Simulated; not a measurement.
Pt: single-point calculation (part 1 of 2)

System: Pt (slab, 16 atoms in the cell).
Method: DFT PBE+D3(BJ), scalar-relativistic, plane waves, PAW, no spin polarisation.

The structure derives from an entry of the Crystallography Open Database. It belongs to a series of runs on one base structure; here: the slab at its places in the relaxed adsorbed structure. Figures and captions count atoms from 1; the log counts them from 0 in places.

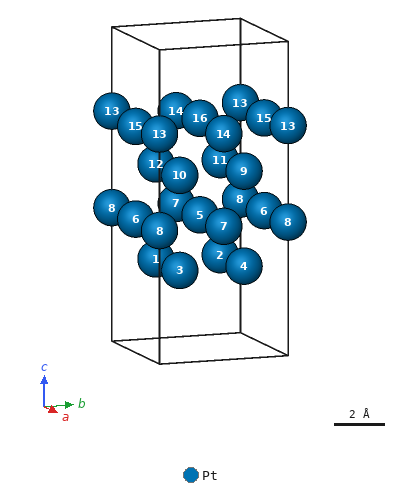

*The input geometry (spheres-only view of the cell of the calculation, with the vacuum cut short, seen slightly off an axis; atoms are numbered from 1 in the order of the input). An atom can appear more than once, as a periodic image.*

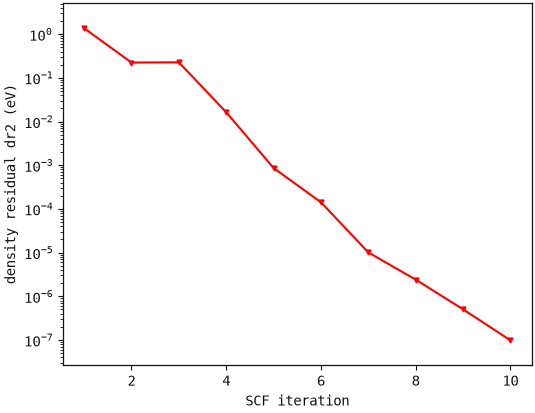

*Convergence of the self-consistent field: density residual dr2 against the SCF iteration.*

The residual falls almost steadily, with no more than small rises.

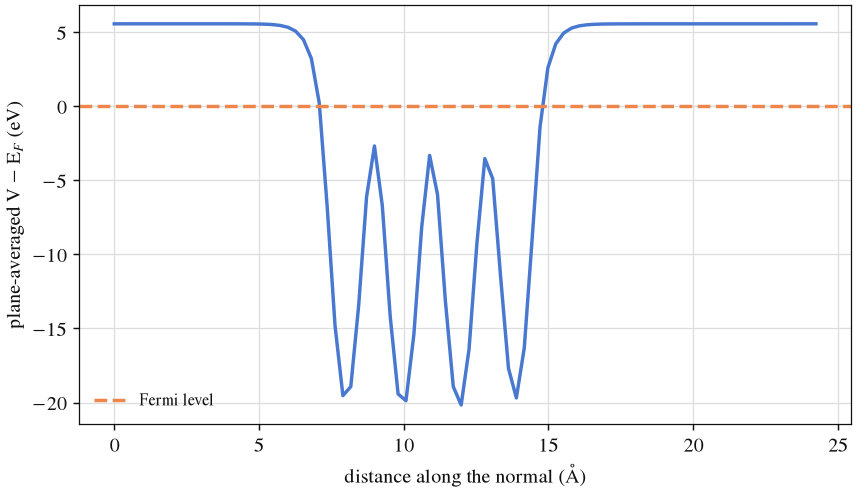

*Plane average of the electrostatic potential energy of an electron across the cell, from the Fermi level.*

The vacuum level lies 5.57 eV above the Fermi level.

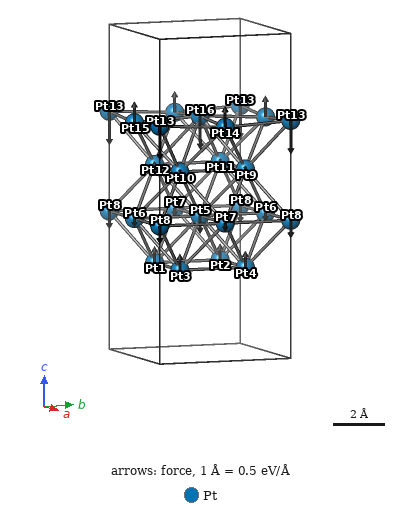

*Forces on the atoms as black arrows (ball-and-stick view of the cell of the calculation, with the vacuum cut short, seen slightly off an axis; atoms are numbered from 1 in the order of the input).*

The largest act on Pt13, Pt16 (0.68 eV/Å); Pt14, Pt15 (0.43 eV/Å); Pt5, Pt8 (0.37 eV/Å); Pt1, Pt2, Pt3, Pt4 (0.33 eV/Å). The geometry is not a stationary point of this energy.

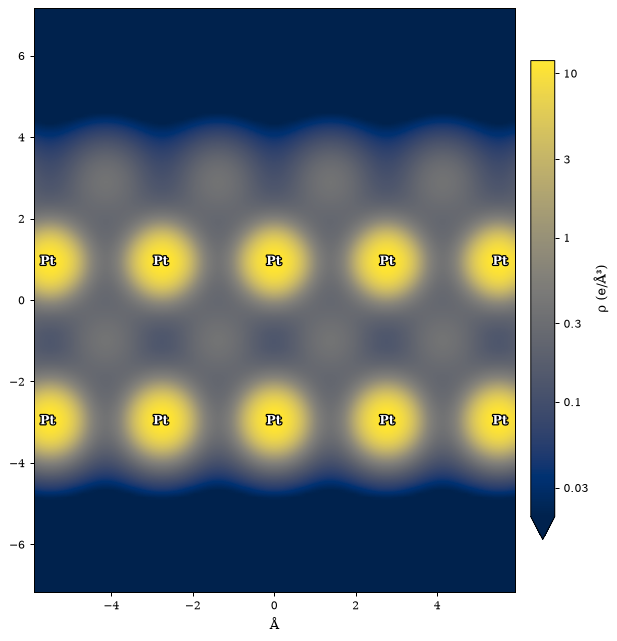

*Valence charge density (pseudo) on the (100) plane of the calculation cell, a cut from vacuum to vacuum.*

The section cuts through Pt sites. Pt–Pt (2.78 Å): the density is about 0.37 e/Å³ at the midpoint. The density dies away to nearly zero in the vacuum. Core electrons are frozen (PAW), so the fields are smoothed inside the atomic spheres.

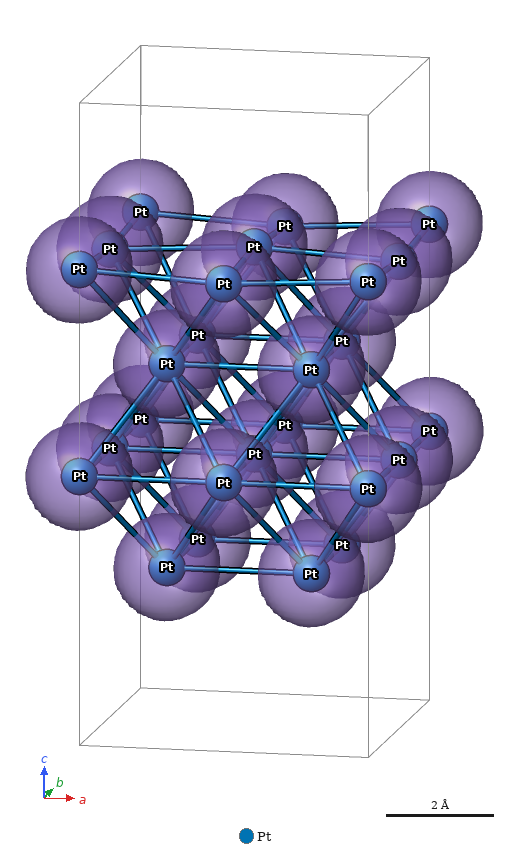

*Isosurface of the valence pseudo-density at 0.8 e/Å³ (purple), seen slightly off an axis. Sticks mark near contacts.*

At this value the density breaks into separate islands; it holds about 75 % of the electrons treated as valence (semicore included). It is pinched off along the Pt–Pt (2.71 Å), Pt–Pt (2.77 Å) and Pt–Pt (2.82 Å) contacts. On the grid the lowest density along these lines, outside the cores, is 0.42 e/Å³ (Pt–Pt, 2.71 Å), 0.39 e/Å³ (Pt–Pt, 2.77 Å) and 0.35 e/Å³ (Pt–Pt, 2.82 Å).

These pictures come from the run below.

Input file
```yaml
crystal:
  lattice:
    - [5.5557316929, 0.0, 0.0]
    - [0.0, 5.5557316929, 0.0]
    - [0.0, 0.0, 24.5120433317]
  atoms:
    - { symbol: Pt, position: [0.25, 0.25, 0.3263701802] }
    - { symbol: Pt, position: [0.25, 0.75, 0.3263701802] }
    - { symbol: Pt, position: [0.75, 0.25, 0.3263701802] }
    - { symbol: Pt, position: [0.75, 0.75, 0.3263701802] }
    - { symbol: Pt, position: [0.5, 0.5, 0.4065041678] }
    - { symbol: Pt, position: [0.5, 0.0, 0.4065041678] }
    - { symbol: Pt, position: [0.0, 0.5, 0.4065041678] }
    - { symbol: Pt, position: [0.0, 0.0, 0.4065041678] }
    - { symbol: Pt, position: [0.7499242109, 0.7501096657, 0.4860241392] }
    - { symbol: Pt, position: [0.749914869, 0.2500200507, 0.4860346633] }
    - { symbol: Pt, position: [0.249987202, 0.7500034457, 0.4860160825] }
    - { symbol: Pt, position: [0.2499773146, 0.2500911513, 0.4860347802] }
    - { symbol: Pt, position: [-0.0003345411, -2.12608e-05, 0.5686802952] }
    - { symbol: Pt, position: [-0.0002798996, 0.5001090012, 0.562213067] }
    - { symbol: Pt, position: [0.4997021974, 7.81281e-05, 0.5622211825] }
    - { symbol: Pt, position: [0.499548618, 0.499938159, 0.5686837648] }
basis:
  ecutwfc: 420
kpoints:
  mp_grid: { grid: [4, 4, 1] }
hamiltonian:
  xc: pbe
  dispersion: d3bj
scf:
  occupations: { method: gaussian, width: 0.1 }
output:
  forces: true
  eigenvalues: true
  write_density: true
  volumetric_format: npy
efield:
  axis: 3
  dipole_correction: true
  ramp_width: 0.04
```

Launched with:
```bash
dft run input.yaml --threads 4 --pin off --max-ram 10240MiB --backend cpu --events-out ev --progress --plain --runs-dir out
```

The program's output
```
Engine: dft, x86_64-unknown-linux-gnu
Pseudopotentials: kind: paw
Pseudopotential: Pt, paw, valence charge 18, recommended cutoff 420 eV (normal), Pt.paw
Functional definition: PBE
  parameter kappa = 0.804
  parameter beta = 0.06672455060314922
  exchange = pbe_x(kappa = kappa, mu = beta*pi^2/3)
  correlation = pbe_c(beta = beta)
Crystal: 16 atoms, lattice volume = 756.593 Å³
Basis set: ecut = 420 eV, 14781 PW (Γ), exchange–correlation on 80×80×360 points (8 copies of the dense FFT grid, shifted against one another)
Bands: 173, of which v1, the nominal top of the filled ones, is band 144 counted from 1 (143 counted from 0)
Symmetry: 1 space group operations
Space group: P1 (ITA 1), of the structure as read, at distance tolerance 9.1e-5 Å
k-points: 10 of 16 (time reversal used)
Non-local potential: Pt, projectors of the file, l = 0: 3, l = 1: 2, l = 2: 2, l = 3: 1
PAW form: soft (Blöchl's): semilocal exchange-correlation on the pseudo side does not see the compensation charge
PAW one-centre angular grid: Pt, 590 points (default); XC on 64 Gauss nodes
Initial density: superposition of atomic densities (neutral atoms: chi_scale 0, normalization atom), corrected by the library's trained network
Initial wavefunctions: pseudopotential atomic-orbital guess
Functional: x = pbe(κ = 0.804, μ = 0.2195149727645171), c = pbe(β = 0.06672455060314922)
SCF iter   1: F=—  HF=-200369.808427 eV  |F-HF|=—  |Δ(HF+E_count)|=         —  Δρ=7.88e-3  dr2=1.37e0  ethr=1.77e-3  p=0.001 e·Å  D=2.96e-4 V/Å  ΔV_dip=-0.01 eV  dr2_dipole=1.54e-3  V_vac-E_F(+/−)=5.19/5.20 eV  ⟨swp⟩=7.3  Hψ=7121  notcnv=0  defer=64
efield: sawtooth ramp at fractional position 0.9275 (placed from the atoms, in the widest stretch of the axis that holds none; the zero of the levels goes with the place), width 0.0400; the density the first Hamiltonian is built on has a dipole p = 0.001 e·Å; the dipole correction subtracts the counter field D = 2.96e-4 V/Å, which shifts the + side's vacuum level by -0.01 eV against the − side's; the planar-averaged density in the ramp window peaks in size at 2.4e-6 e/Å³
preconditioner: auto → LDOS  [metal: Δε(μ)=0.015 eV  Ē_g=7.028 eV  σ=0.100 eV  W_gap=0.09  n_scr=150 (ndim 8)  ℏωp=17.1 eV  f_vac=0.616  D(μ)=29.76/eV (n_scr^D=264)  β→1.0]
SCF iter   2: F=—  HF=-200369.768946 eV  |F-HF|=—  |Δ(HF+E_count)|=   3.95e-2  Δρ=4.38e-3  dr2=2.24e-1  ethr=4.75e-4  p=-0.000 e·Å  D=-4.97e-5 V/Å  ΔV_dip=0.00 eV  dr2_dipole=1.03e-4  V_vac-E_F(+/−)=5.57/5.57 eV  ⟨swp⟩=2.0  Hψ=2546  notcnv=0  defer=157
SCF iter   3: F=—  HF=-200369.754099 eV  |F-HF|=—  |Δ(HF+E_count)|=   1.48e-2  Δρ=1.88e-3  dr2=2.27e-1  ethr=7.79e-5  p=0.000 e·Å  D=9.24e-5 V/Å  ΔV_dip=-0.00 eV  dr2_dipole=8.59e-6  V_vac-E_F(+/−)=5.46/5.47 eV  ⟨swp⟩=2.8  Hψ=3219  notcnv=0  defer=157
SCF iter   4: F=—  HF=-200369.734919 eV  |F-HF|=—  |Δ(HF+E_count)|=   1.92e-2  Δρ=8.30e-4  dr2=1.63e-2  ethr=7.79e-5  p=0.000 e·Å  D=9.38e-5 V/Å  ΔV_dip=-0.00 eV  dr2_dipole=5.14e-6  V_vac-E_F(+/−)=5.57/5.57 eV  ⟨swp⟩=2.0  Hψ=2133  notcnv=0  defer=157
SCF iter   5: F=—  HF=-200369.734460 eV  |F-HF|=—  |Δ(HF+E_count)|=   4.59e-4  Δρ=3.24e-4  dr2=8.64e-4  ethr=5.64e-6  p=0.000 e·Å  D=8.04e-5 V/Å  ΔV_dip=-0.00 eV  dr2_dipole=6.31e-8  V_vac-E_F(+/−)=5.58/5.58 eV  ⟨swp⟩=2.1  Hψ=2234  notcnv=0  defer=157
SCF iter   6: F=—  HF=-200369.734467 eV  |F-HF|=—  |Δ(HF+E_count)|=   7.51e-6  Δρ=8.84e-5  dr2=1.42e-4  ethr=3.00e-7  p=0.001 e·Å  D=1.33e-4 V/Å  ΔV_dip=-0.00 eV  dr2_dipole=1.47e-6  V_vac-E_F(+/−)=5.57/5.58 eV  ⟨swp⟩=2.1  Hψ=2381  notcnv=0  defer=157
SCF iter   7: F=—  HF=-200369.734502 eV  |F-HF|=—  |Δ(HF+E_count)|=   3.52e-5  Δρ=3.05e-5  dr2=1.01e-5  ethr=4.92e-8  p=0.000 e·Å  D=1.17e-4 V/Å  ΔV_dip=-0.00 eV  dr2_dipole=2.46e-7  V_vac-E_F(+/−)=5.57/5.57 eV  ⟨swp⟩=2.5  Hψ=2488  notcnv=0  defer=157
SCF iter   8: F=—  HF=-200369.734665 eV  |F-HF|=—  |Δ(HF+E_count)|=   1.63e-4  Δρ=1.20e-5  dr2=2.41e-6  ethr=3.50e-9  p=0.001 e·Å  D=1.28e-4 V/Å  ΔV_dip=-0.00 eV  dr2_dipole=3.54e-9  V_vac-E_F(+/−)=5.57/5.57 eV  ⟨swp⟩=2.6  Hψ=2615  notcnv=0  defer=141
SCF iter   9: F=—  HF=-200369.734665 eV  |F-HF|=—  |Δ(HF+E_count)|=   2.06e-7  Δρ=5.16e-6  dr2=5.04e-7  ethr=8.36e-10  p=0.000 e·Å  D=1.19e-4 V/Å  ΔV_dip=-0.00 eV  dr2_dipole=1.81e-9  V_vac-E_F(+/−)=5.57/5.57 eV  ⟨swp⟩=2.3  Hψ=2449  notcnv=0  defer=141
SCF iter  10: F=-200369.734666 eV  HF=-200369.734666 eV  |F-HF|=8.93e-9  |Δ(HF+E_count)|=   8.52e-8  Δρ=2.53e-6  dr2=9.82e-8  ethr=3.47e-11  p=0.001 e·Å  D=1.22e-4 V/Å  ΔV_dip=-0.00 eV  dr2_dipole=1.97e-10  V_vac-E_F(+/−)=5.57/5.57 eV  ⟨swp⟩=45.1  Hψ=10154  notcnv=0
SCF 1 converged in 10 iterations: F = -200369.734666 eV  dr2 = 9.82e-8
  greatest PAW one-centre occupation: 1.000 electrons in one spin orbital (limit 2), on the Pt atom at site 11 (counted from 0), in its partial waves of l = 0
SCF converged after 10 iterations
Free energy (F): -200369.734666 eV
Harris-Foulkes:  -200369.734666 eV  (|F-HF|=8.93e-9)
Internal energy: -200369.589630 eV  (E = F + TS)
E sigma→0 (E₀):  -200369.662148 eV
Entropy (-TS):   -0.145036 eV (-9.065 meV/atom)
Fermi energy:    3.629673 eV
Dipole field:    D = 0.000112 V/Å  (p = 0.000468 e·Å, saw-weighted, corrected)
Work function:   Φ+ = 5.5701 eV   Φ− = 5.5728 eV
Levels:          The Fermi level and band energies are counted from a zero that moves with the ramp; work functions are not
--- Per-component energies (eV) ---
  E_band       = -7631.629446
  E_kinetic    = 10190.945893
  E_local      = -492793.703185  (includes V_loc(G=0)·N_el)
  E_nonlocal   = 3204.030556
  E_hartree    = 240607.659188
  E_xc         = -4176.943558
  E_vxc        = -4829.087481  (∫ρ·V_xc dr)
  E_paw        = -151265.960112  (= ΣΔE_a)
  E_vpaw       = -4619.119688  (= ΣTr[D̂ρ^β])
  E_aug_tail   = 0.003195  (compensation charges beyond the density's cutoff)
  E_efield     = 0.000000  (sawtooth field / dipole correction)
  E_vefield    = 0.001136  (∫n·V_field dr)
  E_ewald      = 193873.120636
  E_disp       = -8.742243  (pairwise vdW)
  E_smearing   = -0.145036  (= −TS)
  E_closure    = -0.000000  (closes the sum)
  Σ components = -200369.734666   (vs F -200369.734666, Δ=0.00e0)
```

The PBE+D3(BJ) single point behind this (16 atoms in its input) took 65 s (wall time) on 4 threads of AMD EPYC 7R43 (Zen 3), with a peak memory of 2.9 GiB. The host was shared with other jobs. The program was a development build.
